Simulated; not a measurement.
**What a change does: single-point calculation on SiO₂**

System: SiO₂ (P3₁21, 9 atoms in the cell).
Method of run 1: DFT LDA, scalar-relativistic, plane waves, PAW, PAW set soft_1, no spin polarisation.

The structure derives from an entry of the Crystallography Open Database. Text and figures count atoms from 1; the logs count them from 0 in places.

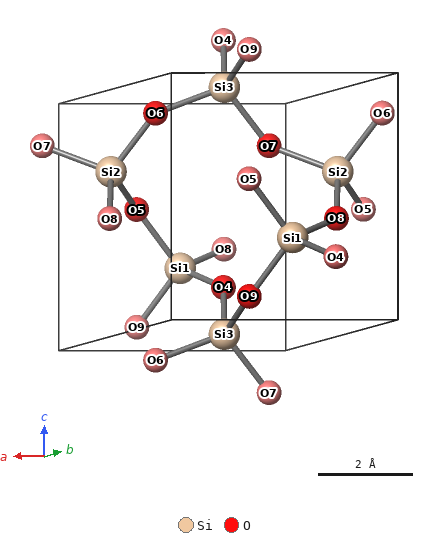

Fig. 1: The structure (ball-and-stick view of the cell of the calculation, seen at an oblique angle; neighbours outside the cell are drawn fainter; atoms are numbered from 1 in the order of the input). Near neighbours in the crystal (not all of them lie inside the picture): Si has 4 O at 1.61 Å; O has 2 Si at 1.61 Å.

**The input, run 1**
```yaml
crystal:
  lattice:
    - [4.8649246827, 0.0, 0.0]
    - [-2.4324623414, 4.2131483627, 0.0]
    - [0.0, 0.0, 5.3638530568]
  atoms:
    - { symbol: Si, position: [0.4644911385, 0.0, 0.3333333333] }
    - { symbol: Si, position: [0.0, 0.4644911385, 0.6666666667] }
    - { symbol: Si, position: [0.5355088615, 0.5355088615, 0.0] }
    - { symbol: O, position: [0.410969485, 0.2764700268, 0.2214874962] }
    - { symbol: O, position: [0.7235299732, 0.1344994583, 0.5548208295] }
    - { symbol: O, position: [0.8655005417, 0.589030515, 0.8881541629] }
    - { symbol: O, position: [0.2764700268, 0.410969485, 0.7785125038] }
    - { symbol: O, position: [0.1344994583, 0.7235299732, 0.4451791705] }
    - { symbol: O, position: [0.589030515, 0.8655005417, 0.1118458371] }
basis:
  ecutwfc: 520.0
kpoints:
  mp_grid: { grid: [6, 6, 4] }
hamiltonian:
  xc: lda
  pseudopotentials: { kind: paw, paw: { folder: soft_1 } }
scf:
  occupations: { method: gaussian, width: 0.05 }
output:
  forces: true
  stress: true
  eigenvalues: true
```

Command:
```bash
dft run input.yaml --threads 2 --pin off --max-ram 4096MiB --backend cpu --events-out ev --progress --plain --runs-dir out
```

Hardware: 2 threads of Arm Neoverse N1, 98 GiB of memory available, shared host.

**Output, shortened to warnings, some set-up lines, iterations and results (run 1)**
```
Warning: [file] the record states the generating functional pbe (its physics header spells it `PBE`), which answers neither for hamiltonian.xc's functional nor for the lda family's — results may be inconsistent (PPs are generated against a specific XC)
Warning: [file] the record states the generating functional pbe (its physics header spells it `PBE`), which answers neither for hamiltonian.xc's functional nor for the lda family's — results may be inconsistent (PPs are generated against a specific XC)
Basis set: ecut = 520 eV, 2953 PW (Γ)
Symmetry: 6 space group operations
k-points: 24 of 144 (time reversal used)
Initial density: superposition of atomic densities (chi_scale 0.1, normalization cell, long waves kept (reshape's long-wave potential 0.01 eV rms))
[...]
SCF iter   1: F=—  HF=-5172.930021 eV  |F-HF|=—  |Δ(HF+E_count)|=         —  Δρ=1.27e-1  dr2=1.57e1  ethr=3.10e-3  ⟨swp⟩=7.0  Hψ=4215  notcnv=0  defer=9
SCF iter   2: F=—  HF=-5168.470952 eV  |F-HF|=—  |Δ(HF+E_count)|=    4.46e0  Δρ=4.32e-2  dr2=8.56e-1  ethr=3.10e-3  ⟨swp⟩=3.4  Hψ=1903  notcnv=0  defer=74
SCF iter   3: F=—  HF=-5168.286050 eV  |F-HF|=—  |Δ(HF+E_count)|=   1.85e-1  Δρ=2.06e-2  dr2=2.58e-1  ethr=1.78e-3  ⟨swp⟩=2.0  Hψ=855  notcnv=0  defer=74
SCF iter   4: F=—  HF=-5168.228637 eV  |F-HF|=—  |Δ(HF+E_count)|=   5.74e-2  Δρ=1.39e-3  dr2=1.58e-3  ethr=5.37e-4  ⟨swp⟩=3.4  Hψ=1447  notcnv=0  defer=74
SCF iter   5: F=—  HF=-5168.229564 eV  |F-HF|=—  |Δ(HF+E_count)|=   9.27e-4  Δρ=2.69e-4  dr2=1.06e-4  ethr=3.29e-6  ⟨swp⟩=2.2  Hψ=1193  notcnv=0  defer=50
SCF iter   6: F=—  HF=-5168.229581 eV  |F-HF|=—  |Δ(HF+E_count)|=   1.73e-5  Δρ=6.13e-5  dr2=6.70e-6  ethr=2.20e-7  ⟨swp⟩=2.8  Hψ=1305  notcnv=0  defer=50
SCF iter   7: F=—  HF=-5168.229581 eV  |F-HF|=—  |Δ(HF+E_count)|=   5.60e-7  Δρ=9.99e-6  dr2=1.12e-7  ethr=1.40e-8  ⟨swp⟩=2.9  Hψ=1527  notcnv=0  defer=50
SCF iter   8: F=-5168.229581 eV  HF=-5168.229581 eV  |F-HF|=7.22e-10  |Δ(HF+E_count)|=   5.83e-8  Δρ=1.53e-6  dr2=2.72e-9  ethr=2.08e-10  ⟨swp⟩=14.3  Hψ=4181  notcnv=0
SCF 1 converged in 8 iterations: F = -5168.229581 eV  dr2 = 2.72e-9
SCF converged after 8 iterations
Free energy (F): -5168.229581 eV
Harris-Foulkes:  -5168.229581 eV  (|F-HF|=7.22e-10)
Internal energy: -5168.229581 eV  (E = F + TS)
E sigma→0 (E₀):  -5168.229581 eV
Fermi energy:    5.360194 eV
--- Per-component energies (eV) ---
  E_band       = -206.749152
  E_kinetic    = 1160.225035
  E_local      = -2856.396242  (includes V_loc(G=0)·N_el)
  E_nonlocal   = 397.896070
  E_hartree    = 1032.809894
  E_xc         = -593.139193
  E_vxc        = -691.058559  (∫ρ·V_xc dr)
  E_paw        = -2373.887174  (= ΣΔE_a)
  E_vpaw       = -283.036567  (= ΣTr[D̂ρ^β])
  E_aug_tail   = 0.001371  (compensation charges beyond the density's cutoff)
  E_ewald      = -1936.573863
  E_core_change = 0.834521  (= ΣΔE_core)
  E_smearing   = -0.000000  (= −TS)
  E_closure    = -0.000000  (closes the sum)
  Σ components = -5168.229581   (vs F -5168.229581, Δ=0.00e0)
--- Forces (eV/Å), atoms counted from 1 ---
  atom   1  Si     0.00333318     0.00000000     0.00000000
  atom   2  Si    -0.00166659     0.00288662    -0.00000000
  atom   3  Si    -0.00166659    -0.00288662     0.00000000
  atom   4  O      0.00236608     0.00209189     0.00005580
  atom   5  O     -0.00299467     0.00100314     0.00005580
  atom   6  O      0.00062859    -0.00309503     0.00005580
  atom   7  O      0.00062859     0.00309503    -0.00005580
  atom   8  O      0.00236608    -0.00209189    -0.00005580
  atom   9  O     -0.00299467    -0.00100314    -0.00005580
  max |Σ_I F_I| component: 2.65e-17 eV/Å
--- Stress (GPa, compression-positive) ---
       -0.000595       0.000000       0.000000
        0.000000      -0.000595       0.000000
        0.000000       0.000000       0.010648
  P = ⅓ Tr σ = 0.0032 GPa (0.032 kbar)
```

Run 2 used a changed input.

**The two runs side by side**

```csv
quantity,run 1,run 2
outcome,converged,converged
free energy per atom (eV),−574.2477,−574.2484
gap on the mesh (eV),5.83,5.83
pressure (GPa),0.00,−0.01
largest force (eV/Å),0.003,0.004
SCF iterations,8,8
irreducible k-points,24,24
plane waves at Γ,2953,4667
wall time (shared host),10 s,13 s
```

Which change of the input explains these differences?

The change (lines with − go, lines with + come):
```diff
-  ecutwfc: 520.0
+  ecutwfc: "700 eV"
```

The free energy of run 2 is 0.7 meV per atom lower, which measures how much it depends on this numerical setting. More plane waves can only lower the energy of a fixed Hamiltonian, so the higher cutoff gives the lower value. The number of SCF iterations is the same. The plane waves at Γ go from 2953 to 4667.

**Output, shortened to warnings, some set-up lines, iterations and results (run 2)**
```
Warning: [file] the record states the generating functional pbe (its physics header spells it `PBE`), which answers neither for hamiltonian.xc's functional nor for the lda family's — results may be inconsistent (PPs are generated against a specific XC)
Warning: [file] the record states the generating functional pbe (its physics header spells it `PBE`), which answers neither for hamiltonian.xc's functional nor for the lda family's — results may be inconsistent (PPs are generated against a specific XC)
Basis set: ecut = 700 eV, 4667 PW (Γ)
Symmetry: 6 space group operations
k-points: 24 of 144 (time reversal used)
Initial density: superposition of atomic densities (chi_scale 0.1, normalization cell, long waves kept (reshape's long-wave potential 0.01 eV rms))
[...]
SCF iter   1: F=—  HF=-5172.936941 eV  |F-HF|=—  |Δ(HF+E_count)|=         —  Δρ=1.27e-1  dr2=1.57e1  ethr=3.10e-3  ⟨swp⟩=7.1  Hψ=4233  notcnv=0  defer=10
SCF iter   2: F=—  HF=-5168.477270 eV  |F-HF|=—  |Δ(HF+E_count)|=    4.46e0  Δρ=4.32e-2  dr2=8.56e-1  ethr=3.10e-3  ⟨swp⟩=3.5  Hψ=1904  notcnv=0  defer=74
SCF iter   3: F=—  HF=-5168.292150 eV  |F-HF|=—  |Δ(HF+E_count)|=   1.85e-1  Δρ=2.06e-2  dr2=2.58e-1  ethr=1.78e-3  ⟨swp⟩=2.0  Hψ=856  notcnv=0  defer=74
SCF iter   4: F=—  HF=-5168.234841 eV  |F-HF|=—  |Δ(HF+E_count)|=   5.73e-2  Δρ=1.39e-3  dr2=1.58e-3  ethr=5.37e-4  ⟨swp⟩=3.4  Hψ=1447  notcnv=0  defer=74
SCF iter   5: F=—  HF=-5168.235772 eV  |F-HF|=—  |Δ(HF+E_count)|=   9.31e-4  Δρ=2.66e-4  dr2=1.04e-4  ethr=3.29e-6  ⟨swp⟩=2.2  Hψ=1189  notcnv=0  defer=50
SCF iter   6: F=—  HF=-5168.235793 eV  |F-HF|=—  |Δ(HF+E_count)|=   2.13e-5  Δρ=6.04e-5  dr2=6.44e-6  ethr=2.16e-7  ⟨swp⟩=2.7  Hψ=1306  notcnv=0  defer=50
SCF iter   7: F=—  HF=-5168.235785 eV  |F-HF|=—  |Δ(HF+E_count)|=   7.81e-6  Δρ=9.82e-6  dr2=1.06e-7  ethr=1.34e-8  ⟨swp⟩=3.0  Hψ=1557  notcnv=0  defer=50
SCF iter   8: F=-5168.235785 eV  HF=-5168.235785 eV  |F-HF|=7.51e-10  |Δ(HF+E_count)|=   5.65e-8  Δρ=1.51e-6  dr2=2.66e-9  ethr=2.08e-10  ⟨swp⟩=14.5  Hψ=4192  notcnv=0
SCF 1 converged in 8 iterations: F = -5168.235785 eV  dr2 = 2.66e-9
SCF converged after 8 iterations
Free energy (F): -5168.235785 eV
Harris-Foulkes:  -5168.235785 eV  (|F-HF|=7.51e-10)
Internal energy: -5168.235785 eV  (E = F + TS)
E sigma→0 (E₀):  -5168.235785 eV
Fermi energy:    5.359970 eV
--- Per-component energies (eV) ---
  E_band       = -206.754929
  E_kinetic    = 1160.314645
  E_local      = -2856.431787  (includes V_loc(G=0)·N_el)
  E_nonlocal   = 397.830483
  E_hartree    = 1032.814988
  E_xc         = -593.159010
  E_vxc        = -691.084311  (∫ρ·V_xc dr)
  E_paw        = -2373.866239  (= ΣΔE_a)
  E_vpaw       = -283.014430  (= ΣTr[D̂ρ^β])
  E_aug_tail   = 0.000476  (compensation charges beyond the density's cutoff)
  E_ewald      = -1936.573863
  E_core_change = 0.834521  (= ΣΔE_core)
  E_smearing   = -0.000000  (= −TS)
  E_closure    = 0.000000  (closes the sum)
  Σ components = -5168.235785   (vs F -5168.235785, Δ=0.00e0)
--- Forces (eV/Å), atoms counted from 1 ---
  atom   1  Si     0.00355029     0.00000000    -0.00000000
  atom   2  Si    -0.00177515     0.00307465     0.00000000
  atom   3  Si    -0.00177515    -0.00307465     0.00000000
  atom   4  O      0.00292041     0.00206184    -0.00028584
  atom   5  O     -0.00324582     0.00149823    -0.00028584
  atom   6  O      0.00032540    -0.00356007    -0.00028584
  atom   7  O      0.00032540     0.00356007     0.00028584
  atom   8  O      0.00292041    -0.00206184     0.00028584
  atom   9  O     -0.00324582    -0.00149823     0.00028584
  max |Σ_I F_I| component: 5.51e-17 eV/Å
--- Stress (GPa, compression-positive) ---
       -0.013813       0.000000       0.000000
        0.000000      -0.013813       0.000000
        0.000000       0.000000      -0.003561
  P = ⅓ Tr σ = -0.0104 GPa (-0.104 kbar)
```

For both runs: Warnings: the PAW datasets were made with another functional.
